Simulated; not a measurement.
## Run report: Ta$_{2}$N, single-point calculation (part 1 of 2)

System: Ta$_{2}$N (9 atoms in the cell).
Method: DFT r2SCAN, scalar-relativistic, plane waves, PAW, spin-polarised.

The structure derives from a Materials Project entry. It belongs to a series of runs on one base structure; here: structure listed in a database for this formula (P-31m, No. 162). Figures and captions count atoms from 1; the log counts them from 0 in places.

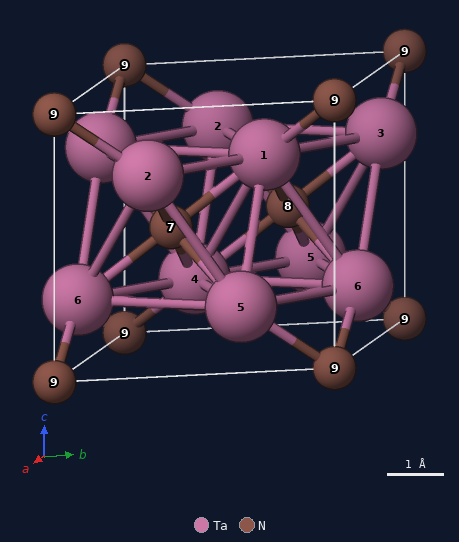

The input geometry (ball-and-stick view of the cell of the calculation, seen slightly off an axis; atoms are numbered from 1 in the order of the input). Near neighbours in the crystal (not all of them lie inside the picture): Ta has 3 N at 2.15 to 2.16 Å and 12 Ta at 3.00 to 3.07 Å; N has 6 Ta at 2.15 to 2.16 Å.

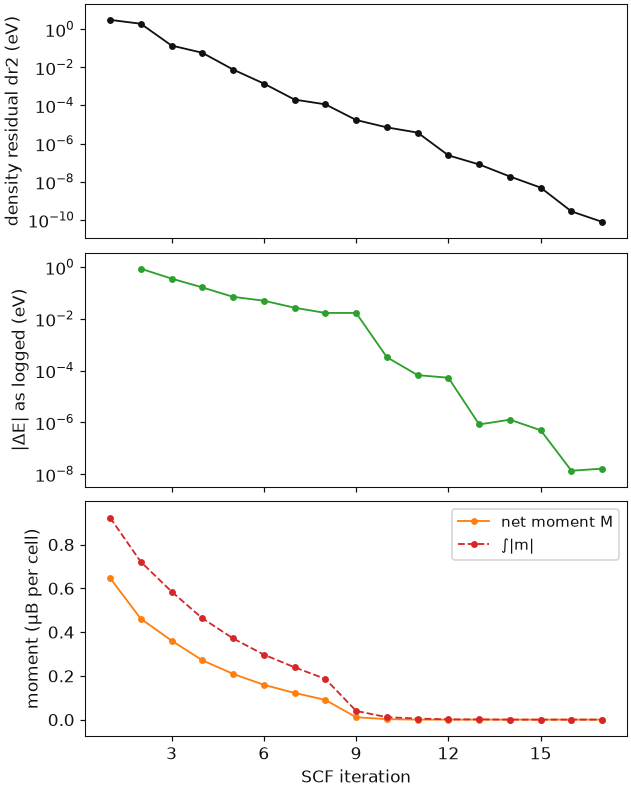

Convergence of the self-consistent field: density residual dr2, size of the energy change and magnetic moment against the SCF iteration. The residual falls at every step. The net moment goes from 0.6 to 0.0 μB per cell, and ∫|m| falls to zero.

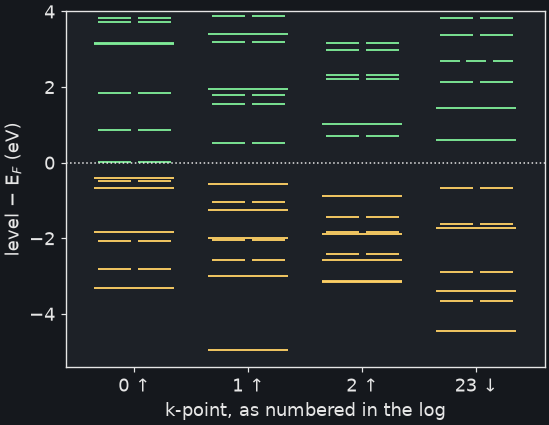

Kohn–Sham levels near the Fermi level (dotted) at the few k-points that the log prints; levels within 0.02 eV of each other stand side by side. The system is metallic on the full mesh.

The input that produced these results follows, with the program's output.

### Input
```yaml
crystal:
  lattice:
    - [5.2965720514, 0.0, 0.0]
    - [-2.6482860257, 4.5869659495, 0.0]
    - [0.0, 0.0, 4.9391825701]
  atoms:
    - { symbol: Ta, position: [0.66636167, 0.66636167, 0.75361826], spin: 1.0 }
    - { symbol: Ta, position: [0.0, 0.33363833, 0.75361826], spin: 1.0 }
    - { symbol: Ta, position: [0.33363833, 0.0, 0.75361826], spin: 1.0 }
    - { symbol: Ta, position: [0.33363833, 0.33363833, 0.24638174], spin: 1.0 }
    - { symbol: Ta, position: [0.0, 0.66636167, 0.24638174], spin: 1.0 }
    - { symbol: Ta, position: [0.66636167, 0.0, 0.24638174], spin: 1.0 }
    - { symbol: "N", position: [0.66666667, 0.33333333, 0.5] }
    - { symbol: "N", position: [0.33333333, 0.66666667, 0.5] }
    - { symbol: "N", position: [0.0, 0.0, 0.0] }
basis:
  ecutwfc: 500
kpoints:
  mp_grid: { grid: [6, 6, 4] }
hamiltonian:
  xc: r2scan
scf:
  occupations: { method: gaussian, width: 0.1 }
  lower_state_search: "off"
output:
  forces: true
  stress: true
  eigenvalues: true
  populations: true
magnetization:
  spin_polarized: true
```

Launch command:
```bash
dft run input.yaml --threads 1 --pin off --max-ram 2560MiB --backend cpu --events-out ev --progress --plain --runs-dir out
```

### Log
```
Engine: dft, x86_64-unknown-linux-gnu
Pseudopotentials: kind: paw
Pseudopotential: Ta, paw, valence charge 13, recommended cutoff 500 eV (meta_gga), Ta.paw
Pseudopotential: N, paw, valence charge 5, recommended cutoff 500 eV (meta_gga), N.paw
Functional definition: r2SCAN
  parameter k0 = 0.174
  parameter k1 = 0.065
  parameter a1 = 4.9479
  exchange = r2scan_x(k0 = k0, k1 = k1, a1 = a1)
  correlation = r2scan_c
Crystal: 9 atoms, lattice volume = 119.998 Å³
Basis set: ecut = 500 eV, 3007 PW (Γ), exchange–correlation on 160×160×160 points (64 copies of the dense FFT grid, shifted against one another)
Bands: 60, of which v1, the nominal top of the filled ones, is band 47 counted from 1 (46 counted from 0)
Symmetry: 12 space group operations
Space group: P-31m (ITA 162), of the structure as read, at distance tolerance 4.9e-5 Å
Magnetic group: BNS 162.73 (UNI 1303), of the structure as read, at distance tolerance 4.9e-5 Å
k-points: 24 of 144
Non-local potential: Ta, projectors of the file, l = 0: 3, l = 1: 2, l = 2: 2, l = 3: 1
Non-local potential: N, projectors of the file, l = 0: 2, l = 1: 2, l = 2: 1
PAW form: soft (Blöchl's): semilocal exchange-correlation on the pseudo side does not see the compensation charge
PAW frozen core: Ta, regenerated for the run's functional (the file was generated under x = pbe(κ = 0.804, μ = 0.2195149727645171), c = pbe(β = 0.06672455060314922))
PAW frozen core: N, regenerated for the run's functional (the file was generated under x = pbe(κ = 0.804, μ = 0.2195149727645171), c = pbe(β = 0.06672455060314922))
PAW one-centre angular grid: Ta, 590 points (default); XC on 160 Gauss nodes
PAW one-centre angular grid: N, 302 points (default); XC on 160 Gauss nodes
Initial density: superposition of atomic densities (chi_scale 0.1, normalization cell, long waves kept (reshape's long-wave potential 0.02 eV rms))
Starting moments: Σ|m| = 6 μB on 6 of 9 sites
Initial wavefunctions: pseudopotential atomic-orbital guess
Functional: x = r2scan, c = r2scan; τ floored in thin density (d = 2e-4 eV/Å³)
```

Timing: the r2SCAN single point behind this (9 atoms in its input) took 44 s of wall time on one thread of Intel Xeon 6975P-C (Granite Rapids), with a peak memory of 0.91 GiB. The host was shared with other jobs. The program was a development build.
